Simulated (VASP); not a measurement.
# How U changes Co2Si

What does DFT+U do to Co2Si? The start is a cell from a database of measured crystal structures.

Main program and level: VASP 6.6.1; r2SCAN, spin-polarised from a ferromagnetic start; plane waves and PAW (Co, Si), in the first sound run; inputs show where later runs differ.

## 1. The starting structure

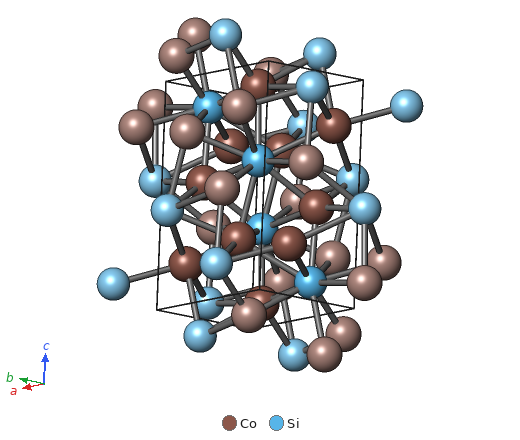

The cell as given, from a free direction (cobalt brown, silicon blue). Some periodic images of atoms are drawn too.

As a file:

```
Co Si
1.0
     4.91800    0.00000    0.00000
     0.00000    3.73800    0.00000
     0.00000    0.00000    7.10900
Co Si
8 4
Cartesian
  1.6033 2.8035 6.6682
  3.3147 0.9345 0.4408
  0.8557 0.9345 3.1137
  4.0623 2.8035 3.9953
  2.2721 2.8035 2.0047
  2.6459 0.9345 5.1043
  0.1869 0.9345 5.5592
  4.7311 2.8035 1.5498
  3.9246 2.8035 6.3199
  0.9934 0.9345 0.7891
  3.4524 0.9345 2.7654
  1.4656 2.8035 4.3436
```

## 2. Series over U, start order fm, U 0

U penalises partly filled orbitals; repeating the run over U shows how far moments and gap depend on it.

The input, INCAR:

```
SYSTEM = Co2Si
PREC = Normal
ENCUT = 350
EDIFF = 1E-06
NELM = 150
ISMEAR = 1
SIGMA = 0.05
LREAL = .FALSE.
ALGO = Normal
METAGGA = R2SCAN
LASPH = .TRUE.
NBANDS = 70
ISPIN = 2
MAGMOM = 2 2 2 2 2 2 2 2 0 0 0 0
LMAXMIX = 4
LORBIT = 11
LWAVE = .FALSE.
LCHARG = .FALSE.
KPAR = 2
AMIX = 0.2
BMIX = 1E-04
AMIX_MAG = 0.8
BMIX_MAG = 1E-04
NEDOS = 1200
```

The input, POSCAR:

```
Co2Si
1.0
    4.9180000000      0.0000000000      0.0000000000
    0.0000000000      3.7380000000      0.0000000000
    0.0000000000      0.0000000000      7.1090000000
Co Si
8 4
Direct
    0.3260000000      0.7500000000      0.9380000000
    0.6740000000      0.2500000000      0.0620000000
    0.1740000000      0.2500000000      0.4380000000
    0.8260000000      0.7500000000      0.5620000000
    0.4620000000      0.7500000000      0.2820000000
    0.5380000000      0.2500000000      0.7180000000
    0.0380000000      0.2500000000      0.7820000000
    0.9620000000      0.7500000000      0.2180000000
    0.7980000000      0.7500000000      0.8890000000
    0.2020000000      0.2500000000      0.1110000000
    0.7020000000      0.2500000000      0.3890000000
    0.2980000000      0.7500000000      0.6110000000
```

The input, KPOINTS:

```
Automatic mesh
0
Gamma
4 5 3
0 0 0
```

The projector-augmented-wave data sets are Co and Si (PBE family, release 64).

The run is started by

```console
$ mpirun -np 2 vasp_std
```

What it wrote:

```text
[banner, memory and clock lines left out]
running    2 mpi-ranks, on    1 nodes
 distrk:  each k-point on    1 cores,    2 groups
 distr:  one band on    1 cores,    1 groups

 POSCAR found type information on POSCAR CoSi
 POSCAR found :  2 types and      12 ions
|                                                                             |
|               ----> ADVICE to this user running VASP <----                  |
|                                                                             |
|     You enforced a specific xc type in the INCAR file but a different       |
|     [... a line on the potential file left out ...]
|     I HOPE YOU KNOW WHAT YOU ARE DOING!                                     |
|                                                                             |

 LDA part: xc-table for (None), standard interpolation
 POSCAR, INCAR and KPOINTS ok, starting setup
 FFT: planning ... GRIDC
 FFT: planning ... GRID_SOFT
 FFT: planning ... GRID
 WAVECAR not read
 entering main loop
       N       E                     dE             d eps       ncg     rms          rms(c)
DAV:   1     0.512542000864E+03    0.51254E+03   -0.28100E+04  5040   0.118E+03
DAV:   2    -0.107221350442E+03   -0.61976E+03   -0.57123E+03  5040   0.304E+02
DAV:   3    -0.165934223402E+03   -0.58713E+02   -0.52773E+02  5324   0.114E+02
DAV:   4    -0.167878060780E+03   -0.19438E+01   -0.19235E+01  5822   0.218E+01
DAV:   5    -0.167941209319E+03   -0.63149E-01   -0.63121E-01  6542   0.315E+00    0.399E+01
DAV:   6    -0.144311460070E+03    0.23630E+02   -0.57881E+01  5946   0.778E+01    0.177E+01
DAV:   7    -0.145432595021E+03   -0.11211E+01   -0.54697E+00  6568   0.357E+01    0.169E+01
DAV:   8    -0.144916731788E+03    0.51586E+00   -0.16799E+00  6312   0.298E+01    0.118E+01
DAV:   9    -0.144759838546E+03    0.15689E+00   -0.65399E-01  6948   0.106E+01    0.654E+00
DAV:  10    -0.144713523487E+03    0.46315E-01   -0.23512E-01  6394   0.524E+00    0.204E+00
DAV:  11    -0.144744554545E+03   -0.31031E-01   -0.46556E-02  6878   0.197E+00    0.681E-01
DAV:  12    -0.144748526088E+03   -0.39715E-02   -0.11231E-02  5726   0.959E-01    0.427E-01
DAV:  13    -0.144750353360E+03   -0.18273E-02   -0.24265E-03  7306   0.574E-01    0.249E-01
DAV:  14    -0.144751214443E+03   -0.86108E-03   -0.11444E-03  7376   0.317E-01    0.130E-01
DAV:  15    -0.144751517378E+03   -0.30293E-03   -0.41741E-04  7338   0.209E-01    0.615E-02
DAV:  16    -0.144751560939E+03   -0.43561E-04   -0.19292E-04  5814   0.101E-01    0.284E-02
DAV:  17    -0.144751568110E+03   -0.71705E-05   -0.34338E-05  5580   0.440E-02    0.142E-02
DAV:  18    -0.144751572489E+03   -0.43798E-05   -0.63545E-06  5564   0.224E-02    0.726E-03
DAV:  19    -0.144751574204E+03   -0.17148E-05   -0.12095E-06  3034   0.937E-03    0.491E-03
DAV:  20    -0.144751575257E+03   -0.10532E-05   -0.66261E-07  2892   0.861E-03    0.256E-03
DAV:  21    -0.144751575554E+03   -0.29622E-06   -0.36412E-07  2832   0.552E-03
   1 F= -.14475158E+03 E0= -.14475151E+03  d E =-.199333E-03  mag=     6.2676
```

It took 1.8 min on 2 MPI ranks of Intel Xeon 6975P-C (Granite Rapids), shared host; peak memory 0.46 GiB.

Lines that name or quote the potential files are left out of all logs, and their timing lines are given in words.

OUTCAR, selected parts (step 2):

```text
ion  position               nearest neighbor table
   1  0.326  0.750  0.938-  10 2.32  10 2.32  12 2.33   9 2.35   5 2.54   7 2.59   7 2.59   9 2.62
                             6 2.65   6 2.65   8 2.68   2 2.68   2 2.68
   2  0.674  0.250  0.062-   9 2.32   9 2.32  11 2.33  10 2.35   6 2.54   8 2.59   8 2.59  10 2.62
                             5 2.65   5 2.65   7 2.68   1 2.68   1 2.68
   3  0.174  0.250  0.438-  12 2.32  12 2.32  10 2.33  11 2.35   7 2.54   5 2.59   5 2.59  11 2.62
                             8 2.65   8 2.65   6 2.68   4 2.68   4 2.68
   4  0.826  0.750  0.562-  11 2.32  11 2.32   9 2.33  12 2.35   8 2.54   6 2.59   6 2.59  12 2.62
                             7 2.65   7 2.65   5 2.68   3 2.68   3 2.68
   5  0.462  0.750  0.282-  11 2.34  11 2.34  12 2.47   8 2.50   8 2.50   1 2.54  10 2.57  10 2.57
                             3 2.59   3 2.59   2 2.65   2 2.65   4 2.68
   6  0.538  0.250  0.718-  12 2.34  12 2.34  11 2.47   7 2.50   7 2.50   2 2.54   9 2.57   9 2.57
                             4 2.59   4 2.59   1 2.65   1 2.65   3 2.68
   7  0.038  0.250  0.782-   9 2.34   9 2.34  10 2.47   6 2.50   6 2.50   3 2.54  12 2.57  12 2.57
                             1 2.59   1 2.59   4 2.65   4 2.65   2 2.68
   8  0.962  0.750  0.218-  10 2.34  10 2.34   9 2.47   5 2.50   5 2.50   4 2.54  11 2.57  11 2.57
                             2 2.59   2 2.59   3 2.65   3 2.65   1 2.68
   9  0.798  0.750  0.889-   2 2.32   2 2.32   4 2.33   7 2.34   7 2.34   1 2.35   8 2.47   6 2.57
                             6 2.57   1 2.62
  10  0.202  0.250  0.111-   1 2.32   1 2.32   3 2.33   8 2.34   8 2.34   2 2.35   7 2.47   5 2.57
                             5 2.57   2 2.62
  11  0.702  0.250  0.389-   4 2.32   4 2.32   2 2.33   5 2.34   5 2.34   3 2.35   6 2.47   8 2.57
                             8 2.57   3 2.62
  12  0.298  0.750  0.611-   3 2.32   3 2.32   1 2.33   6 2.34   6 2.34   4 2.35   5 2.47   7 2.57
                             7 2.57   4 2.62

  LATTYP: Found a simple orthorhombic cell.
 ALAT       =     3.7380000000
 B/A-ratio  =     1.3156768325
 C/A-ratio  =     1.9018191546

 Subroutine GETGRP returns: Found  8 space group operations
 (whereof  2 operations were pure point group operations)

The static configuration has the point symmetry S_2 .
 The point group associated with its full space group is D_2h.

 Found     18 irreducible k-points:

   k-points           NKPTS =     18   k-points in BZ     NKDIM =     18   number of bands    NBANDS=     70

   dimension x,y,z NGX =    24 NGY =   18 NGZ =   36
   dimension x,y,z NGXF=    48 NGYF=   36 NGZF=   72

   ENCUT  =  350.0 eV  25.72 Ry    5.07 a.u.   7.50  5.70 10.84*2*pi/ulx,y,z

   NELECT =      88.0000    total number of electrons

 k-points in reciprocal lattice and weights: Automatic mesh
   0.00000000  0.00000000  0.00000000       0.017
   0.25000000  0.00000000  0.00000000       0.033
   0.50000000  0.00000000  0.00000000       0.017
   0.00000000  0.20000000  0.00000000       0.033
   0.25000000  0.20000000  0.00000000       0.067
   0.50000000  0.20000000  0.00000000       0.033
   0.00000000  0.40000000  0.00000000       0.033
   0.25000000  0.40000000  0.00000000       0.067
   0.50000000  0.40000000  0.00000000       0.033
[...]
0.25000000  0.40000000  0.33333333       0.133
   0.50000000  0.40000000  0.33333333       0.067

 average (electrostatic) potential at core
       1 -81.8291       2 -81.8291       3 -81.8291       4 -81.8291       5 -82.0042
       6 -82.0042       7 -82.0042       8 -82.0042       9 -81.1083      10 -81.1083
      11 -81.1083      12 -81.1083

 E-fermi :  11.1133

 spin component 1
 k-point     1 :       0.0000    0.0000    0.0000
  band No.  band energies     occupation
    ...
     43      10.3404      1.00000
     44      10.4211      1.00000
     45      10.4456      1.00000
     46      10.5065      1.00000
     47      10.8547      1.00000
     48      11.2019     -0.01549
     49      12.3836      0.00000
     50      12.6533      0.00000
     51      13.3718      0.00000
     52      14.1781      0.00000
    ...

 k-point     2 :       0.2500    0.0000    0.0000
  band No.  band energies     occupation
    ...
     42      10.2628      1.00000
     43      10.3286      1.00000
     44      10.4076      1.00000
     45      10.4088      1.00000
     46      10.5052      1.00000
     47      11.3741     -0.00000
     48      12.3199      0.00000
     49      13.6705      0.00000
     50      13.8098      0.00000
     51      13.9115      0.00000
    ...

 k-point     3 :       0.5000    0.0000    0.0000
  band No.  band energies     occupation
    ...
     42      10.1282      1.00000
     43      10.3861      1.00000
     44      10.3861      1.00000
     45      10.4562      1.00000
     46      10.4562      1.00000
     47      12.9814      0.00000
     48      12.9814      0.00000
     49      13.7397      0.00000
     50      13.7397      0.00000
     51      14.7335      0.00000
    ...

 k-point     4 :       0.0000    0.2000    0.0000
  band No.  band energies     occupation
    ...
     43      10.2436      1.00000
     44      10.2827      1.00000
     45      10.5772      1.00000
     46      10.7010      1.00000
     47      10.9524      1.00003
     48      11.5533     -0.00000
     49      11.9963     -0.00000
     50      12.1785      0.00000
     51      12.6693      0.00000
     52      12.7545      0.00000
    ...

 k-point     5 :       0.2500    0.2000    0.0000
  band No.  band energies     occupation
    ...
     43      10.2792      1.00000
     44      10.2971      1.00000
     45      10.3690      1.00000
     46      10.6544      1.00000
     47      10.8567      1.00000
     48      11.8648     -0.00000
     49      12.3480      0.00000
     50      12.7523      0.00000
     51      13.0291      0.00000
     52      14.0424      0.00000
    ...

 k-point     6 :       0.5000    0.2000    0.0000
  band No.  band energies     occupation
    ...
     42      10.1816      1.00000
     43      10.2464      1.00000
     44      10.2464      1.00000
     45      10.4277      1.00000
     46      10.4277      1.00000
     47      11.6189     -0.00000
     48      11.6189     -0.00000
     49      12.9810      0.00000
     50      12.9810      0.00000
     51      13.3815      0.00000
    ...

  Total       -6.9210895     -7.5347491     -8.5010957      0.0000000      0.0000000      0.0000000
  in kB      -84.8493872    -92.3725730   -104.2195399      0.0000000      0.0000000      0.0000000
  external PRESSURE =     -93.8138333 kB  Pullay stress =       0.0000000 kB

  energy-cutoff  :      350.00
  volume of cell :      130.69
      direct lattice vectors                 reciprocal lattice vectors
     4.918000000  0.000000000  0.000000000     0.203334689  0.000000000  0.000000000
     0.000000000  3.738000000  0.000000000     0.000000000  0.267522739  0.000000000
     0.000000000  0.000000000  7.109000000     0.000000000  0.000000000  0.140666760

 POSITION                                       TOTAL-FORCE (eV/Angst)
 -----------------------------------------------------------------------------------
      1.60327      2.80350      6.66824         0.154221     -0.000000      0.258499
      3.31473      0.93450      0.44076        -0.154221      0.000000     -0.258499
      0.85573      0.93450      3.11374        -0.154221      0.000000      0.258499
      4.06227      2.80350      3.99526         0.154221     -0.000000     -0.258499
      2.27212      2.80350      2.00474        -0.015782     -0.000000     -0.132801
      2.64588      0.93450      5.10426         0.015782      0.000000      0.132801
      0.18688      0.93450      5.55924         0.015782      0.000000     -0.132801
      4.73112      2.80350      1.54976        -0.015782     -0.000000      0.132801
      3.92456      2.80350      6.31990        -0.227191     -0.000000      0.335537
      0.99344      0.93450      0.78910         0.227191     -0.000000     -0.335537
      3.45244      0.93450      2.76540         0.227191     -0.000000      0.335537
      1.46556      2.80350      4.34360        -0.227191      0.000000     -0.335537
 -----------------------------------------------------------------------------------
    total drift:                                0.000000      0.000000      0.000000

  FREE ENERGIE OF THE ION-ELECTRON SYSTEM (eV)
  ---------------------------------------------------
  free  energy   TOTEN  =      -144.7515755537 eV

  energy  without entropy=     -144.7513762211  energy(sigma->0) =     -144.75150911

 total charge
# of ion       s       p       d       tot
------------------------------------------
    1        0.469   0.601   7.458   8.528
    2        0.469   0.601   7.458   8.528
    3        0.469   0.601   7.458   8.528
    4        0.469   0.601   7.458   8.528
    5        0.449   0.578   7.381   8.408
    6        0.449   0.578   7.381   8.408
    7        0.449   0.578   7.381   8.408
    8        0.449   0.578   7.381   8.408
    9        0.716   0.906   0.000   1.623
   10        0.716   0.906   0.000   1.623
   11        0.716   0.906   0.000   1.623
   12        0.716   0.906   0.000   1.623
--------------------------------------------------
tot          6.538   8.342  59.355  74.235

 magnetization (x)
# of ion       s       p       d       tot
------------------------------------------
    1       -0.008  -0.032   0.677   0.637
    2       -0.008  -0.032   0.677   0.637
    3       -0.008  -0.032   0.677   0.637
    4       -0.008  -0.032   0.677   0.637
    5       -0.001  -0.017   1.137   1.119
    6       -0.001  -0.017   1.137   1.119
    7       -0.001  -0.017   1.137   1.119
    8       -0.001  -0.017   1.137   1.119
    9       -0.006  -0.036   0.000  -0.042
   10       -0.006  -0.036   0.000  -0.042
   11       -0.006  -0.036   0.000  -0.042
   12       -0.006  -0.036   0.000  -0.042
--------------------------------------------------
tot         -0.061  -0.340   7.252   6.852

[... 6 further parts left out ...]
```

The magnetic state follows from one typed start and may not be the lowest. The k-mesh is coarse for a metal. SCAN-type functionals tend to overstate the moments of itinerant magnets. The PAW data sets were made with PBE, which is usual practice but a small mismatch for other functionals.

This step gave:

- electronic cycles: 21
- electrons: 88
- free energy (TOTEN): -144.7516 eV
- energy at zero smearing: -144.7515 eV
- Fermi energy: 11.11 eV
- moment of the cell, from the last line of the log: 6.27 μB
- metallic: yes

Spin moment in the PAW sphere by atom:

```
atom  spin moment in the PAW sphere (μB)
 Co1                                0.64
 Co2                                0.64
 Co3                                0.64
 Co4                                0.64
 Co5                                1.12
 Co6                                1.12
 Co7                                1.12
 Co8                                1.12
 Si9                               -0.04
Si10                               -0.04
Si11                               -0.04
Si12                               -0.04
```

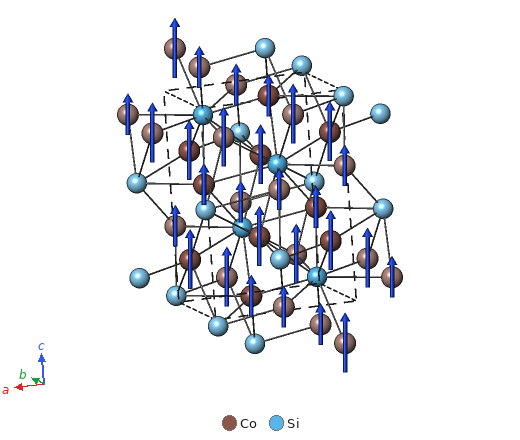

Spin moment in the PAW sphere as arrows, the longest 1.12 μB. Up and down stand for the sign. Arrows give size and sign along the axis of quantisation, drawn up and down the page. Some periodic images of atoms are drawn too.

Force by atom:

| atom | x (eV/Å) | y (eV/Å) | z (eV/Å) | size |
| --- | --- | --- | --- | --- |
| Co1 | 0.154 | 0.000 | 0.258 | 0.301 |
| Co2 | -0.154 | 0.000 | -0.258 | 0.301 |
| Co3 | -0.154 | 0.000 | 0.258 | 0.301 |
| Co4 | 0.154 | 0.000 | -0.258 | 0.301 |
| Co5 | -0.016 | 0.000 | -0.133 | 0.134 |
| Co6 | 0.016 | 0.000 | 0.133 | 0.134 |
| Co7 | 0.016 | 0.000 | -0.133 | 0.134 |
| Co8 | -0.016 | 0.000 | 0.133 | 0.134 |
| Si9 | -0.227 | 0.000 | 0.336 | 0.405 |
| Si10 | 0.227 | 0.000 | -0.336 | 0.405 |
| Si11 | 0.227 | 0.000 | 0.336 | 0.405 |
| Si12 | -0.227 | 0.000 | -0.336 | 0.405 |

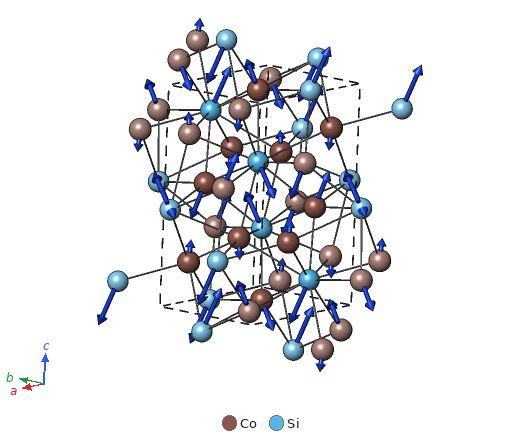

Force as arrows, the longest 0.405 eV/Å. Some periodic images of atoms are drawn too.

Energy at zero smearing: -144.75151 eV.

(Part 1 of 5 ends here.)

[Lines on the potential files, build, host, timing and source positions are cut from VASP's logs without a mark.]

[Logs are printed without paths, hosts, clocks, repeated set-up lines and the standing remarks that a program may print on its own settings, such as how far it seeks lower states.]

[Hosts, paths, dates, database ids (printed as entryN), source tags and the programs' standing remarks are cut or masked in the printed files.]

[Runs that stopped without an error message from VASP are left out.]

[In band tables of VASP the shares of atoms and orbitals are scaled to a sum of 1 inside the atoms' spheres.]
